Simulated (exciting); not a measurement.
# Core excitons at the S K edge of SnS2 (Berndtite-2T)

Wanted: the near-edge spectrum and the bound core excitons at the S K edge of SnS2 (Berndtite-2T).

Program: exciting sodium. Level of theory: X-ray absorption, core-level Bethe-Salpeter equation, exchange and statically screened direct term, Tamm-Dancoff, all-electron LAPW+lo PBEsol. Results are calculated unless marked as measured.

The database entry behind the starting cell differs from later determinations by our own check (c about 0.5 % short), so it need not match the best structure at ambient conditions.

## 1. Set-up

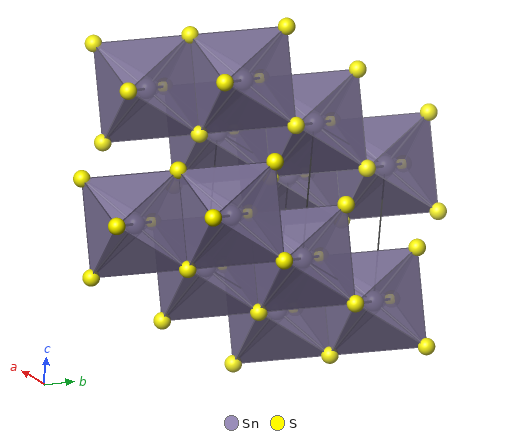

Start, viewed from a free direction; tin purple, sulfur yellow. 2×1×1 cells are drawn. Some periodic images of atoms are drawn too.

Coordinates:

```
Sn S
1.0
     3.63900    0.00000    0.00000
    -1.81950    3.15147    0.00000
     0.00000    0.00000    5.86800
Sn S
1 2
Direct
  0.00000 0.00000 0.00000
  0.66667 0.33333 0.75000
  0.33333 0.66667 0.25000
```

Differences between curves are given as r.m.s. difference over r.m.s. height.

## 2. Ground state

The species files are the program's own, with muffin-tin radii set in the input.

File input.xml:

```
<input>
  <title>SnS2</title>
  <structure speciespath="." autormt="false" epslat="1.0e-5">
    <crystal>
      <basevect>6.8767133663 0.0000000000 0.0000000000</basevect>
      <basevect>-3.4383566831 5.9554084698 0.0000000000</basevect>
      <basevect>0.0000000000 0.0000000000 11.0889128973</basevect>
    </crystal>
    <species speciesfile="Sn.xml" rmt="2.300">
      <atom coord="0.0000000000 0.0000000000 0.0000000000"/>
    </species>
    <species speciesfile="S.xml" rmt="2.300">
      <atom coord="0.6666666667 0.3333333333 0.7500000000"/>
      <atom coord="0.3333333333 0.6666666667 0.2500000000"/>
    </species>
  </structure>
  <groundstate do="fromscratch" xctype="GGA_PBE_SOL" ngridk="5 5 2" rgkmax="7" gmaxvr="14" nempty="8" swidth="0.001" maxscl="100" epsengy="1e-5"/>
</input>
```

Launch:

```
$ OMP_NUM_THREADS=1 mpirun -n 2 exciting
```

Numbers of over 12 decimals in the logs are rounded to 6 here.

The log of the run:

```text
EXCITING SODIUM started
********************************************************************************
* Ground-state run starting from atomic densities                              *
********************************************************************************
+ Starting initialization                                                      +
[... lattice and species ...]
 Spin treatment                             :    spin-unpolarised
 Number of Bravais lattice symmetries       :      24
[...]
+ Self-consistent loop stopped                                                 +
 STATE.OUT is written
********************************************************************************
* Groundstate module stopped                                                   *
********************************************************************************
 Total time spent (seconds)                 :        27.59
- CAUTION! Warnings have been written in file WARNING.OUT !                    -
| EXCITING SODIUM stopped                                                      =
[key lines of the parts left out:]
Total energy                               :     -6973.51808370
Fermi energy                               :         0.16502083
```

The job ended after 28 s (2 MPI ranks of Arm Neoverse V1, shared host).

The warnings file holds hints only, no warning.

The mesh shows a gap of 1.57 eV. Core levels (Dirac, from the valence top):

| atom | level | energy (eV) |
| --- | --- | --- |
| S | 1s1/2 | -2394.3 |
| S | 2s1/2 | -204.1 |
| S | 2p1/2 | -150.0 |
| S | 2p3/2 | -148.8 |

## 3. A richer basis for the empty states

Each species file gets more local orbitals, built from u and its energy derivative at 0.15 Ha and u at 0.9 Ha.

input.xml is that of step 2.

File SPECIES.xml, added lines:

```
<lo l="L">  <!-- L = 0, 1, 2 -->
  <wf matchingOrder="0" trialEnergy="0.1500" searchE="false"/>
  <wf matchingOrder="1" trialEnergy="0.1500" searchE="false"/>
  <wf matchingOrder="0" trialEnergy="0.9000" searchE="false"/>
</lo>
```

Launch:

```
$ OMP_NUM_THREADS=1 mpirun -n 2 exciting
```

The log of the run:

```text
EXCITING SODIUM started
********************************************************************************
* Ground-state run starting from atomic densities                              *
********************************************************************************
+ Starting initialization                                                      +
[... lattice and species ...]
 Spin treatment                             :    spin-unpolarised
 Number of Bravais lattice symmetries       :      24
[...]
+ Self-consistent loop stopped                                                 +
 STATE.OUT is written
********************************************************************************
* Groundstate module stopped                                                   *
********************************************************************************
 Total time spent (seconds)                 :        23.05
- CAUTION! Warnings have been written in file WARNING.OUT !                    -
| EXCITING SODIUM stopped                                                      =
[key lines of the parts left out:]
Total energy                               :     -6973.51897807
Fermi energy                               :         0.16555096
```

The job ended after 24 s (2 MPI ranks).

Against the first ground state the total energy moves by -8 meV an atom and the gap by 0.00 eV.

## 4. Screening, kernels and BSE for S atom 2

The absorber has nearest neighbours 3 Sn at 2.56 Å (site symmetry 3m).

Changes to input.xml since step 3:

```diff
@@ -16,3 +16,20 @@
   </structure>
-  <groundstate do="fromscratch" xctype="GGA_PBE_SOL" ngridk="5 5 2" rgkmax="7" gmaxvr="14" nempty="8" swidth="0.001" maxscl="100" epsengy="1e-5"/>
+  <groundstate do="skip" xctype="GGA_PBE_SOL" ngridk="5 5 2" rgkmax="7" gmaxvr="14" nempty="8" swidth="0.001" maxscl="100" epsengy="1e-5"/>
+  <xs xstype="BSE" ngridk="5 5 2" ngridq="5 5 2" vkloff="0.097 0.273 0.493" rgkmax="7" nempty="29" gqmax="3" lmaxapwwf="5" lmaxemat="2" broad="0.01654" tevout="true">
+    <energywindow intv="87.604 89.221" points="439"/>
+    <screening screentype="full" nempty="50"/>
+    <BSE xas="true" xasspecies="2" xasatom="1" xasedge="K" bsetype="singlet" nstlxas="1 25"/>
+    <qpointset>
+      <qpoint>0 0 0</qpoint>
+    </qpointset>
+    <plan>
+      <doonly task="xsgeneigvec"/>
+      <doonly task="writepmatxs"/>
+      <doonly task="scrgeneigvec"/>
+      <doonly task="scrwritepmat"/>
+      <doonly task="screen"/>
+      <doonly task="scrcoulint"/>
+      <doonly task="exccoulint"/>
+    </plan>
+  </xs>
 </input>
```

File input.xml for the last start (plan only):

```
  <plan>
    <doonly task="bse"/>
  </plan>
```

Launch:

```
$ OMP_NUM_THREADS=1 mpirun -n 2 exciting
$ OMP_NUM_THREADS=2 exciting
```

The log of the run:

```text
| EXCITING SODIUM started for task xsgeneigvec ( 301)                          =
One-shot GS runs for BSE calculations
One-shot GS runs for k+qmt/2 grids
Info(xsgeneigvec): Generating eigenvectors for Q-point      1
Info(xsgeneigvec): Generation of eigenvectors finished
| EXCITING SODIUM started for task writepmatxs ( 320)                          =
Info(writepmatxs): Momentum matrix elements finished
| EXCITING SODIUM started for task scrgeneigvec ( 401)                         =
One-shot GS runs for BSE calculations
One-shot GS runs for k+qmt/2 grids
[...]
Info(setup_bse_block): Setting up RR part of hamiltonian
Info(setup_bse_block): Singlet spin state
Info(bse): Diagonalizing RR Hamiltonian (TDA)
Info(bse): Invoking Lapack routine ZHEEVR
      2500 eigen solutions found in the interval:
         i1=       1 i2=    2500
Info(bse): Writing excition energies and oscillator strengths to text file.
Info(makespectrum_dist): Making spectrum using formula for coupling with time reversed AR basis.
Info(makespectrum_dist): Using formalism for vanishing momentum transfer.
Info(writederived): Writing quantities derived from the macroscopic dielectric function.
Info(bselauncher): Spectrum finished for iqmt=  1
Info(bselauncher): All done for BSE type singlet
```

It took 14 min on 2 MPI ranks.

Wall time by task: xsgeneigvec 6.2 s, writepmatxs 8.1 s, scrgeneigvec 5.2 s, scrwritepmat 2.9 s, screen 95 s, scrcoulint 3 min, exccoulint 8.6 min, bse 15 s.

The S K spectrum of S atom 2 (energy from the Kohn–Sham onset, core level to the lowest empty state found on the meshes used, 2395.63 eV; the shifted mesh sets it, since it comes nearer the band minimum than the ground-state mesh; Im ε scaled to the maximum of the singlet run; cut below the end of the band set):

| E (eV) | isotropic | ε ⊥ c | ε ∥ c |
| --- | --- | --- | --- |
| -4.0 | 0.03 | 0.03 | 0.02 |
| -3.0 | 0.05 | 0.05 | 0.03 |
| -2.0 | 0.10 | 0.11 | 0.06 |
| -1.0 | 0.38 | 0.47 | 0.19 |
| 0.0 | 0.90 | 1.02 | 0.67 |
| 1.0 | 0.45 | 0.43 | 0.50 |
| 2.0 | 0.32 | 0.25 | 0.46 |
| 3.0 | 0.68 | 0.73 | 0.56 |
| 4.0 | 0.68 | 0.72 | 0.60 |
| 5.0 | 0.42 | 0.41 | 0.43 |
| 6.0 | 0.22 | 0.23 | 0.21 |
| 7.0 | 0.32 | 0.33 | 0.30 |
| 8.0 | 0.45 | 0.42 | 0.52 |
| 9.0 | 0.32 | 0.31 | 0.33 |
| 10.0 | 0.25 | 0.25 | 0.24 |
| 11.0 | 0.22 | 0.21 | 0.25 |
| 12.0 | 0.23 | 0.19 | 0.32 |
| 13.0 | 0.20 | 0.18 | 0.23 |
| 14.0 | 0.25 | 0.27 | 0.21 |
| 15.0 | 0.26 | 0.29 | 0.21 |
| 16.0 | 0.27 | 0.26 | 0.28 |
| 17.0 | 0.28 | 0.28 | 0.26 |
| 18.0 | 0.25 | 0.26 | 0.25 |
| 19.0 | 0.21 | 0.21 | 0.21 |

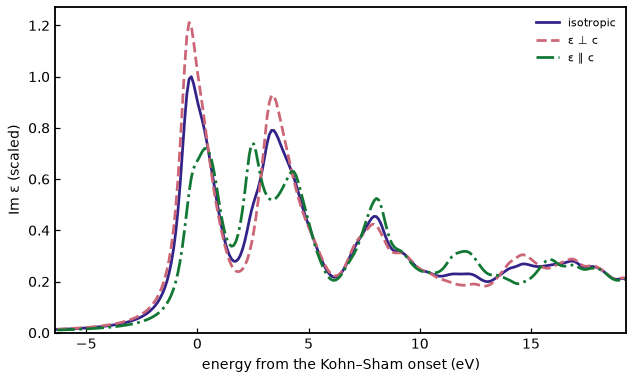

The S K edge of S atom 2.

Maxima (height): -0.3 eV (1.00), 3.3 eV (0.79), 7.9 eV (0.45) and 16.9 eV (0.28).

The Hamiltonian has 2500 rows. The lowest groups of eigenvalues and the brightest ones, on the scale above. Core spinors bring spin-forbidden partners, so dark means forbidden by spin or by symmetry, and the shifted mesh splits states that symmetry would keep together:

| energy (eV) | states within 10 meV | relative strength |
| --- | --- | --- |
| -0.495 | 2 | 0.90 |
| -0.384 | 2 | 1.00 |
| -0.273 | 2 | 0.62 |
| -0.192 | 2 | 0.046 |
| -0.077 | 2 | 0.17 |
| -0.047 | 2 | 0.10 |
| 0.182 | 2 | 0.29 |
| 0.297 | 2 | 0.28 |
| 2.427 | 2 | 0.51 |
| 3.286 | 2 | 0.36 |

## 5. Independent particles

Changes to input.xml since step 4:

```diff
@@ -20,3 +20,3 @@
     <screening screentype="full" nempty="50"/>
-    <BSE xas="true" xasspecies="2" xasatom="1" xasedge="K" bsetype="singlet" nstlxas="1 25"/>
+    <BSE xas="true" xasspecies="2" xasatom="1" xasedge="K" bsetype="IP" nstlxas="1 25"/>
     <qpointset>
@@ -25,9 +25,3 @@
     <plan>
-      <doonly task="xsgeneigvec"/>
-      <doonly task="writepmatxs"/>
-      <doonly task="scrgeneigvec"/>
-      <doonly task="scrwritepmat"/>
-      <doonly task="screen"/>
-      <doonly task="scrcoulint"/>
-      <doonly task="exccoulint"/>
+      <doonly task="bse"/>
     </plan>
```

Launch:

```
$ OMP_NUM_THREADS=2 exciting
```

The log of the run:

```text
| EXCITING SODIUM started for task bse ( 445)                                  =
Info(bselauncher): Init time:    0.908858
Info(bselauncher): Setting up and diagonalizing BSE Hamiltonian.
Info(bselauncher): Using momentum transfer vectors from list :   1 to  1
Info(bselauncher): Distributing qmt-points over   1 processes.
Info(bselauncher): BSE type: IP
Info(bselauncher): Momentum transfer list index: iqmt=  1
Info(bselauncher): Momentum transfer: vqmtl=   0.000   0.000   0.000
Info(bse): Inspecting occupations...
Info(setranges_modxs): Number of non-reduced k-points:       50
[...]
highest unoccupied state:  41
  Opening gap with a scissor of:      0.000/H      0.000/eV
Info(select_transitions): Number of participating transitions:    2500
Info(bse): Selecting transitions...
Info(bse):bsegap (eV):  2395.625859
Info(bse): IP requested, nothing much to do
Info(bse): Writing excition energies and oscillator strengths to text file.
Info(makespectrum_dist): Making spectrum using formula for coupling with time reversed AR basis.
Info(makespectrum_dist): Using formalism for vanishing momentum transfer.
Info(writederived): Writing quantities derived from the macroscopic dielectric function.
Info(bselauncher): Spectrum finished for iqmt=  1
Info(bselauncher): All done for BSE type IP
```

Run time: 3 s. Hardware: 2 threads.

Maxima (height): 1.1 eV (0.61), 5.0 eV (0.80), 8.6 eV (0.46), 17.4 eV (0.34) and 18.4 eV (0.36). Against the singlet run the r.m.s. difference is 59 %. Moving the earlier curve by +1.2 eV leaves 29 %. The highest maximum lies at 5.0 eV (0.80), against -0.3 eV (1.00).

## 6. Exchange alone

Changes to input.xml since step 5:

```diff
@@ -20,3 +20,3 @@
     <screening screentype="full" nempty="50"/>
-    <BSE xas="true" xasspecies="2" xasatom="1" xasedge="K" bsetype="IP" nstlxas="1 25"/>
+    <BSE xas="true" xasspecies="2" xasatom="1" xasedge="K" bsetype="RPA" nstlxas="1 25"/>
     <qpointset>
```

Launch:

```
$ OMP_NUM_THREADS=2 exciting
```

The log of the run:

```text
| EXCITING SODIUM started for task bse ( 445)                                  =
Info(bselauncher): Init time:    0.902796
Info(bselauncher): Setting up and diagonalizing BSE Hamiltonian.
Info(bselauncher): Using momentum transfer vectors from list :   1 to  1
Info(bselauncher): Distributing qmt-points over   1 processes.
Info(bselauncher): BSE type: RPA
Info(bselauncher): Momentum transfer list index: iqmt=  1
Info(bselauncher): Momentum transfer: vqmtl=   0.000   0.000   0.000
Info(bse): Inspecting occupations...
Info(setranges_modxs): Number of non-reduced k-points:       50
[...]
Info(setup_bse_block): Setting up RR part of hamiltonian
Info(setup_bse_block): Using RPA approximation
Info(bse): Diagonalizing RR Hamiltonian (TDA)
Info(bse): Invoking Lapack routine ZHEEVR
      2500 eigen solutions found in the interval:
         i1=       1 i2=    2500
Info(bse): Writing excition energies and oscillator strengths to text file.
Info(makespectrum_dist): Making spectrum using formula for coupling with time reversed AR basis.
Info(makespectrum_dist): Using formalism for vanishing momentum transfer.
Info(writederived): Writing quantities derived from the macroscopic dielectric function.
Info(bselauncher): Spectrum finished for iqmt=  1
Info(bselauncher): All done for BSE type RPA
```

It took 16 s on 2 threads.

Maxima (height): 1.1 eV (0.61), 5.0 eV (0.80), 8.7 eV (0.46), 17.4 eV (0.34) and 18.4 eV (0.36). The spectrum is that of the independent-particle run within 1 %.

## 7. Direct term alone

Changes to input.xml since step 6:

```diff
@@ -20,3 +20,3 @@
     <screening screentype="full" nempty="50"/>
-    <BSE xas="true" xasspecies="2" xasatom="1" xasedge="K" bsetype="RPA" nstlxas="1 25"/>
+    <BSE xas="true" xasspecies="2" xasatom="1" xasedge="K" bsetype="triplet" nstlxas="1 25"/>
     <qpointset>
```

Launch:

```
$ OMP_NUM_THREADS=2 exciting
```

The log of the run:

```text
| EXCITING SODIUM started for task bse ( 445)                                  =
Info(bselauncher): Init time:    0.903271
Info(bselauncher): Setting up and diagonalizing BSE Hamiltonian.
Info(bselauncher): Using momentum transfer vectors from list :   1 to  1
Info(bselauncher): Distributing qmt-points over   1 processes.
Info(bselauncher): BSE type: triplet
Info(bselauncher): Momentum transfer list index: iqmt=  1
Info(bselauncher): Momentum transfer: vqmtl=   0.000   0.000   0.000
Info(bse): Inspecting occupations...
[...]
Info(setup_bse_block): Setting up RR part of hamiltonian
Info(setup_bse_block): Triplet spin state
Info(bse): Diagonalizing RR Hamiltonian (TDA)
Info(bse): Invoking Lapack routine ZHEEVR
      2500 eigen solutions found in the interval:
         i1=       1 i2=    2500
Info(bse): Writing excition energies and oscillator strengths to text file.
Info(makespectrum_dist): Making spectrum using formula for coupling with time reversed AR basis.
Info(makespectrum_dist): Using formalism for vanishing momentum transfer.
Info(writederived): Writing quantities derived from the macroscopic dielectric function.
Info(bselauncher): Spectrum finished for iqmt=  1
Info(bselauncher): All done for BSE type triplet
```

It took 16 s on 2 threads.

Maxima (height): -0.3 eV (1.00), 3.3 eV (0.79), 7.9 eV (0.45) and 16.9 eV (0.28). The spectrum is that of the singlet run within 1 %.

## 8. A changed run

In this try the input is made faulty on purpose, to show what that does.

Changes to input.xml since step 7:

```diff
@@ -17,6 +17,6 @@
   <groundstate do="skip" xctype="GGA_PBE_SOL" ngridk="5 5 2" rgkmax="7" gmaxvr="14" nempty="8" swidth="0.001" maxscl="100" epsengy="1e-5"/>
-  <xs xstype="BSE" ngridk="5 5 2" ngridq="5 5 2" vkloff="0.097 0.273 0.493" rgkmax="7" nempty="29" gqmax="3" lmaxapwwf="5" lmaxemat="2" broad="0.01654" tevout="true">
+  <xs xstype="BSE" ngridk="5 5 2" ngridq="5 5 2" vkloff="0.097 0.273 0.493" rgkmax="7" nempty="7" gqmax="3" lmaxapwwf="5" lmaxemat="2" broad="0.01654" tevout="true">
     <energywindow intv="87.604 89.221" points="439"/>
     <screening screentype="full" nempty="50"/>
-    <BSE xas="true" xasspecies="2" xasatom="1" xasedge="K" bsetype="triplet" nstlxas="1 25"/>
+    <BSE xas="true" xasspecies="2" xasatom="1" xasedge="K" bsetype="singlet" nstlxas="1 3"/>
     <qpointset>
@@ -25,3 +25,5 @@
     <plan>
-      <doonly task="bse"/>
+      <doonly task="writepmatxs"/>
+      <doonly task="scrcoulint"/>
+      <doonly task="exccoulint"/>
     </plan>
```

File input.xml for the last start (plan only):

```
  <plan>
    <doonly task="bse"/>
  </plan>
```

Launch:

```
$ OMP_NUM_THREADS=1 mpirun -n 2 exciting
$ OMP_NUM_THREADS=2 exciting
```

The log of the run:

```text
| EXCITING SODIUM started for task writepmatxs ( 320)                          =
Info(writepmatxs): Momentum matrix elements finished
| EXCITING SODIUM started for task scrcoulint ( 440)                           =
Info(scrcoulintlauncher): Setting up screened Coulomb interaction matrix W.
Info(scrcoulintlauncher): Using momentum transfer vectors from list :   1 to  1
Info(scrcoulintlauncher): Calculating screened Coulomb interaction matrix W
Info(scrcoulintlauncher): Momentum transfer list index: iqmt=  1
[...]
Info(setup_bse_block): Setting up RR part of hamiltonian
Info(setup_bse_block): Singlet spin state
Info(bse): Diagonalizing RR Hamiltonian (TDA)
Info(bse): Invoking Lapack routine ZHEEVR
       300 eigen solutions found in the interval:
         i1=       1 i2=     300
Info(bse): Writing excition energies and oscillator strengths to text file.
Info(makespectrum_dist): Making spectrum using formula for coupling with time reversed AR basis.
Info(makespectrum_dist): Using formalism for vanishing momentum transfer.
Info(writederived): Writing quantities derived from the macroscopic dielectric function.
Info(bselauncher): Spectrum finished for iqmt=  1
Info(bselauncher): All done for BSE type singlet
```

Wall time 2.5 min (2 MPI ranks).

The input has a fault: far too few conduction bands in the BSE. The spectrum differs from the singlet run by 68 % r.m.s. The highest maximum lies at -0.3 eV (0.64), against -0.3 eV (1.00). The first bright state moves from -0.49 to -0.46 eV. Transitions to the missing bands are absent and can't mix into the lines that are left.

| E (eV) | first run | this run |
| --- | --- | --- |
| -4.0 | 0.03 | 0.01 |
| -3.0 | 0.05 | 0.03 |
| -2.0 | 0.10 | 0.05 |
| -1.0 | 0.38 | 0.21 |
| 0.0 | 0.90 | 0.61 |
| 1.0 | 0.45 | 0.31 |
| 2.0 | 0.32 | 0.15 |
| 3.0 | 0.68 | 0.26 |
| 4.0 | 0.68 | 0.25 |
| 5.0 | 0.42 | 0.09 |
| 6.0 | 0.22 | 0.03 |
| 7.0 | 0.32 | 0.01 |
| 8.0 | 0.45 | 0.01 |
| 9.0 | 0.32 | 0.01 |
| 10.0 | 0.25 | 0.00 |
| 11.0 | 0.22 | 0.00 |
| 12.0 | 0.23 | 0.00 |
| 13.0 | 0.20 | 0.00 |
| 14.0 | 0.25 | 0.00 |
| 15.0 | 0.26 | 0.00 |
| 16.0 | 0.27 | 0.00 |
| 17.0 | 0.28 | 0.00 |
| 18.0 | 0.25 | 0.00 |
| 19.0 | 0.21 | 0.00 |

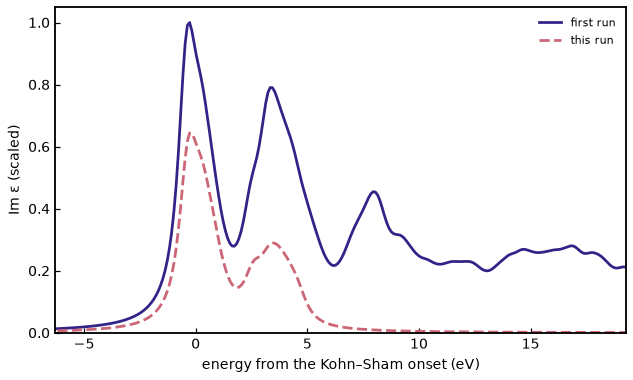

This run beside the first singlet run.

(Continued in part 2 of 2.)

[Banner, clock and machine lines of the logs are left out without a mark of their own.]

[Logs are printed without paths, hosts, clocks, repeated set-up lines and the standing remarks that a program may print on its own settings, such as how far it seeks lower states.]

[Hosts, paths, dates, database ids (printed as entryN), source tags and the programs' standing remarks are cut or masked in the printed files.]
